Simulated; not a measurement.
# Charge state −2 of V_Ce in CeO2 (Fm-3m)

Wanted: the geometry of V_Ce at charge −2 in CeO2 (Fm-3m), and the states that it brings. We take a cell of 81 host atoms with 1 Ce taken out.

Main program and level: unnamed code; plane-wave PAW DFT, PBEsol+U (5 eV); relaxation and single points of a defect supercell at fixed charge in a uniform background.

In doubt: a part-filled 4f shell, where there is one, can sit in one of many states, so energies may not be the lowest and differences between runs may mislead; derivatives with an open 4f shell can jump between states, which bears on forces and vibrations.

### Step 1. The starting structure

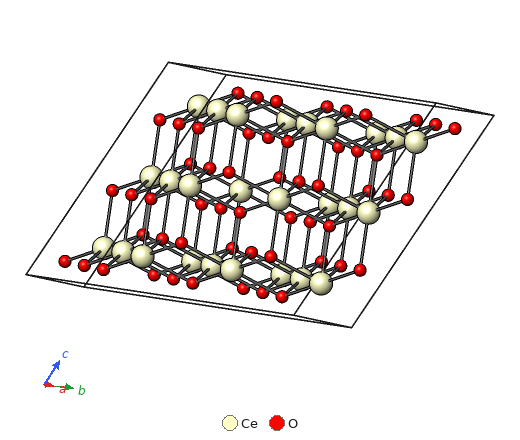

The starting structure, seen from a free direction (cerium light yellow, oxygen red).

The cell holds 80 atoms: 26 Ce and 54 O. Cell: a = 11.485 Å, b = 11.485 Å, c = 11.485 Å, α = 60.0°, β = 60.0°, γ = 60.0°. It derives from CeO2 (space group Fm-3m). Nearest the centre at fractional (0.667, 0.333, 0.667): O60 at 2.34 Å, O33 at 2.34 Å, O36 at 2.34 Å, O44 at 2.34 Å, O68 at 2.34 Å, O42 at 2.34 Å, O70 at 2.34 Å, O62 at 2.34 Å. The cell carries charge −2.

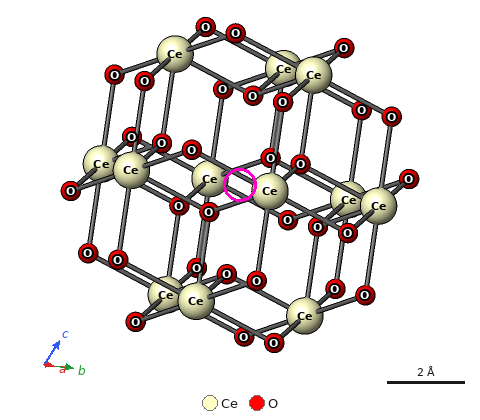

The atoms within 5 Å of the centre. A ring marks the centre wherever it is empty.

As a file:

```xyz
80
Lattice="0.0000 8.1214 8.1214 8.1214 0.0000 8.1214 8.1214 8.1214 0.0000" Properties=species:S:1:pos:R:3 pbc="T T T"
Ce    0.0000    0.0000    0.0000
O     1.3536    1.3536    1.3536
O     4.0607    4.0607    4.0607
Ce    2.7071    2.7071    0.0000
O     4.0607    4.0607    1.3536
O     6.7678    6.7678    4.0607
Ce    5.4143    5.4143    0.0000
O     6.7678    6.7678    1.3536
O     9.4750    9.4750    4.0607
Ce    2.7071    0.0000    2.7071
O     4.0607    1.3536    4.0607
O     6.7678    4.0607    6.7678
Ce    5.4143    2.7071    2.7071
O     6.7678    4.0607    4.0607
O     9.4750    6.7678    6.7678
Ce    8.1214    5.4143    2.7071
O     9.4750    6.7678    4.0607
O    12.1821    9.4750    6.7678
Ce    5.4143    0.0000    5.4143
O     6.7678    1.3536    6.7678
O     9.4750    4.0607    9.4750
Ce    8.1214    2.7071    5.4143
O     9.4750    4.0607    6.7678
O    12.1821    6.7678    9.4750
Ce   10.8286    5.4143    5.4143
O    12.1821    6.7678    6.7678
O    14.8893    9.4750    9.4750
Ce    0.0000    2.7071    2.7071
O     1.3536    4.0607    4.0607
O     4.0607    6.7678    6.7678
Ce    2.7071    5.4143    2.7071
O     4.0607    6.7678    4.0607
O     6.7678    9.4750    6.7678
Ce    5.4143    8.1214    2.7071
O     6.7678    9.4750    4.0607
O     9.4750   12.1821    6.7678
Ce    2.7071    2.7071    5.4143
O     4.0607    4.0607    6.7678
O     6.7678    6.7678    9.4750
Ce    5.4143    5.4143    5.4143
O     6.7678    6.7678    6.7678
O     9.4750    9.4750    9.4750
Ce    8.1214    8.1214    5.4143
O     9.4750    9.4750    6.7678
O    12.1821   12.1821    9.4750
Ce    5.4143    2.7071    8.1214
O     6.7678    4.0607    9.4750
O     9.4750    6.7678   12.1821
Ce    8.1214    5.4143    8.1214
O     9.4750    6.7678    9.4750
O    12.1821    9.4750   12.1821
Ce   10.8286    8.1214    8.1214
O    12.1821    9.4750    9.4750
O    14.8893   12.1821   12.1821
Ce    0.0000    5.4143    5.4143
O     1.3536    6.7678    6.7678
O     4.0607    9.4750    9.4750
Ce    2.7071    8.1214    5.4143
O     4.0607    9.4750    6.7678
O     6.7678   12.1821    9.4750
Ce    5.4143   10.8286    5.4143
O     6.7678   12.1821    6.7678
O     9.4750   14.8893    9.4750
Ce    2.7071    5.4143    8.1214
O     4.0607    6.7678    9.4750
O     6.7678    9.4750   12.1821
Ce    5.4143    8.1214    8.1214
O     6.7678    9.4750    9.4750
O     9.4750   12.1821   12.1821
O     9.4750   12.1821    9.4750
O    12.1821   14.8893   12.1821
Ce    5.4143    5.4143   10.8286
O     6.7678    6.7678   12.1821
O     9.4750    9.4750   14.8893
Ce    8.1214    8.1214   10.8286
O     9.4750    9.4750   12.1821
O    12.1821   12.1821   14.8893
Ce   10.8286   10.8286   10.8286
O    12.1821   12.1821   12.1821
O    14.8893   14.8893   14.8893
```

Known beforehand: the electronic dielectric constant, 6.59, and the static one, 24.95, computed on the host (DFPT, PBEsol+U).

The cell's shortest repeat is 11.5 Å.

The total moment is held at 2 μB.

### Step 2. Geometry, PBEsol+U (5 eV)

Random displacements of about 0.05 Å break the site symmetry at the start, so that the relaxation can reach a distorted minimum if there is one. Forces are taken at the zone centre alone. The cell holds 2 electrons more than the neutral one, with a uniform background that keeps it neutral on the whole. The moment is locked at 2 μB to get this spin state; other moments, where tried, are runs of their own.

The input, qm2_M2.relax/input.yaml:

```yaml
crystal:
  lattice:
    - [0.0, 2.70713888, 2.70713888]
    - [2.70713888, 0.0, 2.70713888]
    - [2.70713888, 2.70713888, 0.0]
  atoms:
    - { symbol: Ce, position: [0.0, 0.0, 0.0] }
    - { symbol: O, position: [0.25, 0.25, 0.25] }
    - { symbol: O, position: [0.75, 0.75, 0.75] }
  supercell: [3, 3, 3]
  defects: [{ vacancy: 69 }]
total_charge: -2
basis:
  ecutwfc: 420
  xc_grid: 2
hamiltonian:
  xc: pbesol
  hubbard:
    sites: [{ species: Ce, l: f, u_eff: 5.0 }]
    projectors: ortho-atomic
  pseudopotentials: { kind: paw, paw: { folder: soft_1 }, xc_functional: pbe }
kpoints:
  mp_grid: { grid: [1, 1, 1] }
magnetization:
  spin_polarized: true
  initial_magnetization: 2
  spin_locking: { lock_magnetization: hard }
scf:
  occupations: { method: fixed }
  max_iter: 80
output:
  forces: true
  charged_corrections:
    epsilon: 6.59
    static_epsilon: 24.95
    defect_position: [0.666667, 0.333333, 0.666667]
relax:
  f_tol: 0.02
  max_steps: 60
  random_displacement: { amplitude: 0.05, seed: 282 }
checkpoint:
  write: "../qm2_M2.relax.run"
  compress: false
  write_wavefunctions: true
  write_every: 100000
```

The run is started by

```bash
$ dft run input.yaml --threads 4 --pin off --max-ram 17899MiB --backend cpu --events-out ev --progress --plain --runs-dir out
```

Numbers of over 12 decimals in the logs are rounded to 6 here.

The log of the run:

```text
[... repeated set-up lines and file paths are left out, and long positions are rounded to six places ...]
Engine: dft, aarch64-unknown-linux-gnu
Pseudopotentials: kind: paw
Pseudopotential: Ce, paw, valence charge 12, recommended cutoff 420 eV (normal), soft_1/Ce.paw
Pseudopotential: O, paw, valence charge 6, recommended cutoff 420 eV (normal), soft_1/O.paw
Functional definition: PBEsol
  exchange = pbesol_x
  correlation = pbesol_c
Crystal: 80 atoms, lattice volume = 1071.335 Å³
Basis set: ecut = 420 eV, 20875 PW (Γ), exchange–correlation on 160×160×160 points (8 copies of the dense FFT grid, shifted against one another)
Bands: 400, of which v1, the nominal top of the filled ones, is band 319 counted from 1 (318 counted from 0)
Symmetry: 1 space group operations
k-points: 1
Non-local potential: Ce, projectors of the file, l = 0: 3, l = 1: 2, l = 2: 2, l = 3: 3
Non-local potential: O, projectors of the file, l = 0: 2, l = 1: 2, l = 2: 1
PAW form: soft (Blöchl's): semilocal exchange-correlation on the pseudo side does not see the compensation charge
PAW frozen core: Ce, regenerated for the run's functional, and the local potential with it (the file was generated under x = pbe(κ = 0.804, μ = 0.219515), c = pbe(β = 0.066725))
PAW frozen core: O, regenerated for the run's functional, and the local potential with it (the file was generated under x = pbe(κ = 0.804, μ = 0.219515), c = pbe(β = 0.066725))
PAW one-centre angular grid: Ce, 590 points (default); XC on 64 Gauss nodes
PAW one-centre angular grid: O, 110 points (default); XC on 64 Gauss nodes
Initial density: superposition of atomic densities (chi_scale 0.1, normalization cell, long waves kept (reshape's long-wave potential 0.39 eV rms))
Starting moments: Σ|m| = 2 μB on 80 of 80 sites
Initial wavefunctions: pseudopotential atomic-orbital guess
Functional: x = pbesol(κ = 0.804, μ = 0.123457), c = pbesol(β = 0.046)
SCF iter   1: F=—  HF=-198962.088082 eV  |F-HF|=—  |Δ(HF+E_count)|=         —  Δρ=4.37e-2 (↑3.85e-2 ↓4.37e-2)  dr2=6.29e1  dr2_m=4.97e-1  M=2.000 μB ∫|m|=2.106 μB  β_m=0.30  ethr=3.10e-3  ⟨swp⟩=5.0  Hψ=2822  notcnv=0  defer=108
preconditioner: auto → Resta (q_TF=auto, 2.502 Å⁻¹)  ε∞=6.5  [insulator: Δε(μ)=0.085 eV  Ē_g=11.695 eV  n_scr=282 (ndim 8)  ℏωp=27.5 eV  f_vac=0.002  ε∞_Penn≈6.5]
spin=Collinear: Resta preconditioning applied to the charge; magnetization (m = ρ↑ − ρ↓) channel mixes plain (no charge-response kernel on spin).
SCF iter   2: F=—  HF=-198951.562196 eV  |F-HF|=—  |Δ(HF+E_count)|=    1.05e1  Δρ=2.68e-2 (↑2.41e-2 ↓2.68e-2)  dr2=1.94e1  dr2_m=3.92e-1  M=2.000 μB ∫|m|=2.120 μB  β_m=0.43  ethr=3.10e-3  ⟨swp⟩=5.5  Hψ=2021  notcnv=0  defer=133
SCF iter   3: F=—  HF=-198949.597245 eV  |F-HF|=—  |Δ(HF+E_count)|=    1.96e0  Δρ=2.20e-2 (↑1.25e-2 ↓2.20e-2)  dr2=1.52e1  dr2_m=4.71e-1  M=2.000 μB ∫|m|=2.519 μB  β_m=0.42  ethr=3.04e-3  ⟨swp⟩=4.5  Hψ=1436  notcnv=0  defer=135
SCF iter   4: F=—  HF=-198948.482106 eV  |F-HF|=—  |Δ(HF+E_count)|=    1.12e0  Δρ=1.13e-2 (↑8.29e-3 ↓1.13e-2)  dr2=4.71e0  dr2_m=1.38e-1  M=2.000 μB ∫|m|=2.355 μB  β_m=0.46  ethr=2.38e-3  ⟨swp⟩=3.0  Hψ=1072  notcnv=0  defer=122
SCF iter   5: F=—  HF=-198948.194546 eV  |F-HF|=—  |Δ(HF+E_count)|=   2.88e-1  Δρ=1.01e-2 (↑4.41e-3 ↓1.01e-2)  dr2=2.41e0  dr2_m=1.86e-1  M=2.000 μB ∫|m|=2.397 μB  β_m=0.47  ethr=7.39e-4  ⟨swp⟩=3.5  Hψ=1133  notcnv=0  defer=151
SCF iter   6: F=—  HF=-198948.160715 eV  |F-HF|=—  |Δ(HF+E_count)|=   3.38e-2  Δρ=1.02e-2 (↑3.10e-3 ↓1.02e-2)  dr2=2.34e0  dr2_m=1.77e-1  M=2.000 μB ∫|m|=2.470 μB  β_m=0.39  ethr=3.78e-4  ⟨swp⟩=3.5  Hψ=1179  notcnv=0  defer=155
SCF iter   7: F=—  HF=-198948.042301 eV  |F-HF|=—  |Δ(HF+E_count)|=   1.18e-1  Δρ=5.75e-3 (↑1.65e-3 ↓5.75e-3)  dr2=6.81e-1  dr2_m=6.24e-2  M=2.000 μB ∫|m|=2.513 μB  β_m=0.35  ethr=3.66e-4  ⟨swp⟩=3.0  Hψ=877  notcnv=0  defer=156
SCF iter   8: F=—  HF=-198948.044901 eV  |F-HF|=—  |Δ(HF+E_count)|=   2.60e-3  Δρ=3.84e-3 (↑1.22e-3 ↓3.84e-3)  dr2=2.64e-1  dr2_m=3.11e-2  M=2.000 μB ∫|m|=2.511 μB  β_m=0.36  ethr=1.07e-4  ⟨swp⟩=3.5  Hψ=949  notcnv=0  defer=158
SCF iter   9: F=—  HF=-198948.056833 eV  |F-HF|=—  |Δ(HF+E_count)|=   1.19e-2  Δρ=2.97e-3 (↑9.66e-4 ↓2.97e-3)  dr2=1.41e-1  dr2_m=2.23e-2  M=2.000 μB ∫|m|=2.505 μB  β_m=0.40  ethr=4.13e-5  ⟨swp⟩=4.0  Hψ=830  notcnv=0  defer=158
SCF iter  10: F=—  HF=-198948.075281 eV  |F-HF|=—  |Δ(HF+E_count)|=   1.84e-2  Δρ=4.48e-3 (↑7.78e-4 ↓4.48e-3)  dr2=2.83e-1  dr2_m=4.31e-2  M=2.000 μB ∫|m|=2.543 μB  β_m=0.32  ethr=2.21e-5  ⟨swp⟩=3.5  Hψ=1067  notcnv=0  defer=152
SCF iter  11: F=—  HF=-198948.078975 eV  |F-HF|=—  |Δ(HF+E_count)|=   3.69e-3  Δρ=1.21e-3 (↑4.95e-4 ↓1.21e-3)  dr2=2.63e-2  dr2_m=3.22e-3  M=2.000 μB ∫|m|=2.536 μB  β_m=0.30  ethr=2.21e-5  ⟨swp⟩=3.5  Hψ=738  notcnv=0  defer=158
SCF iter  12: F=—  HF=-198948.083171 eV  |F-HF|=—  |Δ(HF+E_count)|=   4.20e-3  Δρ=1.10e-3 (↑3.17e-4 ↓1.10e-3)  dr2=1.83e-2  dr2_m=2.84e-3  M=2.000 μB ∫|m|=2.542 μB  β_m=0.29  ethr=4.12e-6  ⟨swp⟩=3.0  Hψ=1055  notcnv=0  defer=158
SCF iter  13: F=—  HF=-198948.086228 eV  |F-HF|=—  |Δ(HF+E_count)|=   3.06e-3  Δρ=1.17e-3 (↑2.02e-4 ↓1.17e-3)  dr2=1.74e-2  dr2_m=3.25e-3  M=2.000 μB ∫|m|=2.549 μB  β_m=0.24  ethr=2.88e-6  ⟨swp⟩=3.0  Hψ=822  notcnv=0  defer=158
SCF iter  14: F=—  HF=-198948.086912 eV  |F-HF|=—  |Δ(HF+E_count)|=   6.83e-4  Δρ=8.02e-4 (↑1.56e-4 ↓8.02e-4)  dr2=8.28e-3  dr2_m=1.54e-3  M=2.000 μB ∫|m|=2.550 μB  β_m=0.37  ethr=2.73e-6  ⟨swp⟩=1.5  Hψ=794  notcnv=0  defer=157
SCF iter  15: F=—  HF=-198948.089951 eV  |F-HF|=—  |Δ(HF+E_count)|=   3.04e-3  Δρ=6.16e-4 (↑1.28e-4 ↓6.16e-4)  dr2=6.93e-3  dr2_m=8.62e-4  M=2.000 μB ∫|m|=2.551 μB  β_m=0.29  ethr=1.30e-6  ⟨swp⟩=2.0  Hψ=931  notcnv=0  defer=157
SCF iter  16: F=—  HF=-198948.090053 eV  |F-HF|=—  |Δ(HF+E_count)|=   1.02e-4  Δρ=3.99e-4 (↑8.57e-5 ↓3.99e-4)  dr2=2.26e-3  dr2_m=3.96e-4  M=2.000 μB ∫|m|=2.552 μB  β_m=0.28  ethr=1.09e-6  ⟨swp⟩=1.5  Hψ=689  notcnv=0  defer=157
SCF iter  17: F=—  HF=-198948.090125 eV  |F-HF|=—  |Δ(HF+E_count)|=   7.27e-5  Δρ=2.28e-4 (↑5.43e-5 ↓2.28e-4)  dr2=7.15e-4  dr2_m=1.33e-4  M=2.000 μB ∫|m|=2.552 μB  β_m=0.26  ethr=3.54e-7  ⟨swp⟩=2.0  Hψ=702  notcnv=0  defer=158
SCF iter  18: F=—  HF=-198948.090249 eV  |F-HF|=—  |Δ(HF+E_count)|=   1.24e-4  Δρ=9.74e-5 (↑3.09e-5 ↓9.74e-5)  dr2=1.67e-4  dr2_m=2.33e-5  M=2.000 μB ∫|m|=2.551 μB  β_m=0.25  ethr=1.12e-7  ⟨swp⟩=2.0  Hψ=942  notcnv=0  defer=158
SCF iter  19: F=—  HF=-198948.090274 eV  |F-HF|=—  |Δ(HF+E_count)|=   2.48e-5  Δρ=6.24e-5 (↑2.02e-5 ↓6.24e-5)  dr2=5.54e-5  dr2_m=1.07e-5  M=2.000 μB ∫|m|=2.551 μB  β_m=0.30  ethr=2.61e-8  ⟨swp⟩=2.0  Hψ=853  notcnv=0  defer=158
[...]
SCF iter   6: F=—  HF=-198950.557656 eV  |F-HF|=—  |Δ(HF+E_count)|=   2.06e-3  Δρ=9.60e-6 (↑8.14e-6 ↓9.60e-6)  dr2=2.65e-6  dr2_m=8.35e-8  M=2.000 μB ∫|m|=2.492 μB  β_m=0.58  ethr=1.49e-9  ⟨swp⟩=2.0  Hψ=1289  notcnv=0  defer=134
SCF iter   7: F=—  HF=-198950.557656 eV  |F-HF|=—  |Δ(HF+E_count)|=   3.86e-7  Δρ=1.72e-5 (↑5.16e-6 ↓1.72e-5)  dr2=6.16e-6  dr2_m=5.30e-7  M=2.000 μB ∫|m|=2.492 μB  β_m=0.47  ethr=4.15e-10  ⟨swp⟩=2.0  Hψ=1279  notcnv=0  defer=135  recentre
SCF iter   8: F=—  HF=-198950.557656 eV  |F-HF|=—  |Δ(HF+E_count)|=   1.93e-7  Δρ=8.47e-6 (↑2.83e-6 ↓8.47e-6)  dr2=1.61e-6  dr2_m=1.16e-7  M=2.000 μB ∫|m|=2.492 μB  β_m=0.39  ethr=4.15e-10  ⟨swp⟩=2.5  Hψ=1133  notcnv=0  defer=134
SCF iter   9: F=—  HF=-198950.557656 eV  |F-HF|=—  |Δ(HF+E_count)|=   2.86e-8  Δρ=2.37e-6 (↑1.48e-6 ↓2.37e-6)  dr2=1.92e-7  dr2_m=9.66e-9  M=2.000 μB ∫|m|=2.492 μB  β_m=0.53  ethr=2.53e-10  ⟨swp⟩=2.0  Hψ=899  notcnv=0  defer=134
iter 10 did not close the SCF: its close was put off for a magnetic moment that had not settled (scf_convergence_deferred on its scf_iter line)
SCF iter  10: F=-198950.557656 eV  HF=-198950.557656 eV  |F-HF|=2.83e-8  |Δ(HF+E_count)|=   5.19e-8  Δρ=1.72e-6 (↑1.02e-6 ↓1.72e-6)  dr2=9.61e-8  dr2_m=5.03e-9  M=2.000 μB ∫|m|=2.492 μB  β_m=0.66  ethr=1.57e-11  ⟨swp⟩=4.0  Hψ=2065  notcnv=0
SCF iter  11: F=—  HF=-198950.557656 eV  |F-HF|=—  |Δ(HF+E_count)|=   6.70e-8  Δρ=2.26e-6 (↑1.20e-6 ↓2.26e-6)  dr2=1.38e-7  dr2_m=5.27e-9  M=2.000 μB ∫|m|=2.492 μB  β_m=0.50  ethr=1.51e-11  ⟨swp⟩=3.0  Hψ=1358  notcnv=0  defer=134
iter 12 did not close the SCF: its close was put off for a magnetic moment that had not settled (scf_convergence_deferred on its scf_iter line)
SCF iter  12: F=-198950.557656 eV  HF=-198950.557656 eV  |F-HF|=7.74e-9  |Δ(HF+E_count)|=   2.39e-9  Δρ=1.09e-6 (↑3.77e-7 ↓1.09e-6)  dr2=2.77e-8  dr2_m=1.98e-9  M=2.000 μB ∫|m|=2.492 μB  β_m=0.44  ethr=1.51e-11  ⟨swp⟩=2.0  Hψ=2383  notcnv=0
SCF iter  13: F=-198950.557656 eV  HF=-198950.557656 eV  |F-HF|=4.42e-9  |Δ(HF+E_count)|=   4.86e-9  Δρ=3.98e-7 (↑3.04e-7 ↓3.98e-7)  dr2=5.63e-9  dr2_m=2.38e-10  M=2.000 μB ∫|m|=2.492 μB  ethr=4.35e-12  ⟨swp⟩=2.0  Hψ=1880  notcnv=0
SCF 7 converged in 13 iterations: F = -198950.557656 eV  dr2 = 5.63e-9
relax step   7: F+E_penalty+E_count = -198950.55765592 eV  Δ(F+E_penalty+E_count) = -6.501e-4 eV  max|allowed force component| = 9.818e-3 eV/Å  Δτ_max = 0.0059 Å  (13 SCF iters, accepted)
NSCF: frozen V_eff on 1 k-points
the band table was solved once a step of the walk had ended and its energy, with any forces and stress, was formed, with the checks that follow a solve (3221 applications of the Hamiltonian). They found nothing against the state; [...]
SCF converged after 13 iterations
Stability checked in part: among states of this total moment the steps that led to this state did not find it unstable. No probe was made; neither looks for a lower state of another moment (fixed_total_moment; see scf.lower_state_search)
Magnetization: 2.0000 μB (320.0000 up, 318.0000 down)
Absolute magnetization: 2.5037 μB (∫|ρ↑−ρ↓|, with the PAW one-centre terms)
Spin contamination: 0.0137 ħ² per cell (⟨S²⟩ above its minimum at these occupations)
Per-site moments (μB) at R_I (Å): [(0.00103827, 0.954427), (0.00286846, 0.960133), (0.00928566, 0.964311), [... 77 left out ...]
Free energy (F): -198950.557656 eV
Harris-Foulkes:  -198950.557656 eV  (|F-HF|=4.42e-9)
Internal energy: -198950.557656 eV  (E = F + TS)
E sigma→0 (E₀):  -198950.557656 eV
Fermi energy:    10.544650 (↑ 10.378235, ↓ 10.544650) eV
--- Per-component energies (eV) ---
  E_band       = 196.440150
  E_kinetic    = 15494.220461
  E_local      = -26087.803118  (includes V_loc(G=0)·N_el)
  E_nonlocal   = 5168.188483
  E_hartree    = 9739.301820
  E_xc         = -7767.681082
  E_vxc        = -9569.450834  (∫ρ·V_xc dr)
  E_hubbard    = 46.468613  (on-site DFT+U / exact-exchange correction)
  E_vhub       = 42.354691  (the Hubbard potential's part of the band-sum identity)
  E_paw        = -150898.330277  (= ΣΔE_a)
  E_vpaw       = -4329.712130  (= ΣTr[D̂ρ^β])
  E_aug_tail   = 0.041467  (compensation charges beyond the density's cutoff)
  E_ewald      = -44652.741659
  E_core_change = 7.777637  (= ΣΔE_core)
  E_smearing   = -0.000000  (= −TS)
  E_closure    = 0.000000  (closes the sum)
  E_deformation_potential = -43.042689  (in the stress; not in F)
  Σ components = -198950.557656   (vs F -198950.557656, Δ=0.00e0)
--- Forces (eV/Å), atoms counted from 1 ---
  atom   1  Ce     0.00420709     0.00249117     0.00574822
  atom   2  O     -0.00005129    -0.00202038    -0.00129910
  [... 30 atoms left out ...]
  atom  33  O     -0.00229755     0.00026758    -0.00129514
  [... 2 atoms left out ...]
  atom  36  O      0.00536791     0.00513732     0.00035205
  [... 5 atoms left out ...]
  atom  42  O      0.00549492     0.00178238     0.00566788
  [... 1 atom left out ...]
  atom  44  O      0.00179779    -0.00519365    -0.00542562
  [... 15 atoms left out ...]
  atom  60  O      0.00123286     0.00563327     0.00272797
  [... 1 atom left out ...]
  atom  62  O     -0.00362753    -0.00131698    -0.00482605
  [... 1 atom left out ...]
  atom  64  Ce    -0.00384215     0.00045930     0.00104827
  [... 3 atoms left out ...]
  atom  68  O     -0.00605894    -0.00400336    -0.00100402
  [... 1 atom left out ...]
  atom  70  O      0.00420901     0.00261291     0.00376597
  [... 7 atoms left out ...]
  atom  78  Ce    -0.00128670     0.00099798    -0.00530948
  [... 2 atoms left out ...]
  max |Σ_I F_I| component: 1.36e-5 eV/Å
--- Charged-cell corrections in eV (Makov–Payne, q = -2.000 e, ε = 24.950) ---
  F (periodic)     = -198950.557656  (uncorrected; the corrections below are reported, never added to it)
  E_corr1          = +0.325818  (monopole, q²α_M/2εL)
  F Makov-Payne    = -198950.231837  (F + E_corr1; no measured alignment; for a localised charge, not one spread in a band: unchecked)
  no potential alignment in this run, which stands beside a crystal: run the host's input off dft write-host-input, and read the two finished runs by dft place-levels (neither reads a slab, a wire or a sheet, whose cell leaves a vacuum)
--- Band table (eV) ---
  k-point 0 ↑: bands = ["-23.0831", "-22.9812", "-22.9480", "-22.9478", [... 392 left out ...] "13.1220", "13.1261", "13.1264", "13.1300"]
  k-point 0 ↓: bands = ["-23.0842", "-22.9816", "-22.9500", "-22.9498", [... 392 left out ...] "13.1115", "13.1146", "13.1205", "13.1209"]
Occupation matrices written to <dir>
--- The result so far, ahead of a search for a lower minimum behind the relaxation; the run's own can be another ---
--- Relaxed structure (7 steps of the walk, 7 accepted, 0 SCFs on fresh bases) ---
  F+E_penalty+E_count = -198950.55765592 eV   max|allowed force component| = 9.818e-3 eV/Å
  atoms:
    - { symbol: Ce, position: [0.000311, 8.53837763190699e-5, -0.000152] }
    - { symbol: O, position: [0.082925, 0.083061, 0.082461] }
    [... 30 atoms left out ...]
    - { symbol: O, position: [0.579618, 0.246722, 0.579171] }
    [... 2 atoms left out ...]
    - { symbol: O, position: [0.576343, 0.243297, 0.936110] }
    [... 5 atoms left out ...]
    - { symbol: O, position: [0.576420, 0.603359, 0.575950] }
    [... 1 atom left out ...]
    - { symbol: O, position: [0.397046, 0.423751, 0.756205] }
    [... 15 atoms left out ...]
    - { symbol: O, position: [0.936549, 0.243397, 0.575838] }
    [... 1 atom left out ...]
    - { symbol: O, position: [0.757004, 0.063378, 0.756493] }
    [... 1 atom left out ...]
    - { symbol: Ce, position: [0.665115, 0.332122, -0.001418] }
    [... 3 atoms left out ...]
    - { symbol: O, position: [0.756702, 0.423846, 0.396424] }
    [... 1 atom left out ...]
    - { symbol: O, position: [0.753507, 0.420471, 0.753064] }
    [... 7 atoms left out ...]
    - { symbol: Ce, position: [0.665219, 0.666010, 0.664700] }
    [... 82 atoms left out ...]
```

Wall time 6.4 min (4 threads of Arm Neoverse V2, shared host); peak memory 2.8 GiB.

(Part 1 of 2 ends here.)

[Logs are printed without paths, hosts, clocks, repeated set-up lines and the standing remarks that a program may print on its own settings, such as how far it seeks lower states.]

[Hosts, paths, dates, database ids (printed as entryN), source tags and the programs' standing remarks are cut or masked in the printed files.]

[A defect's name tells the site on which it was built; relaxed atoms can leave that site.]

[For some hosts the program warned that the k-mesh of the response run may be too coarse for force constants and the static dielectric constant; such warnings are not shown here.]
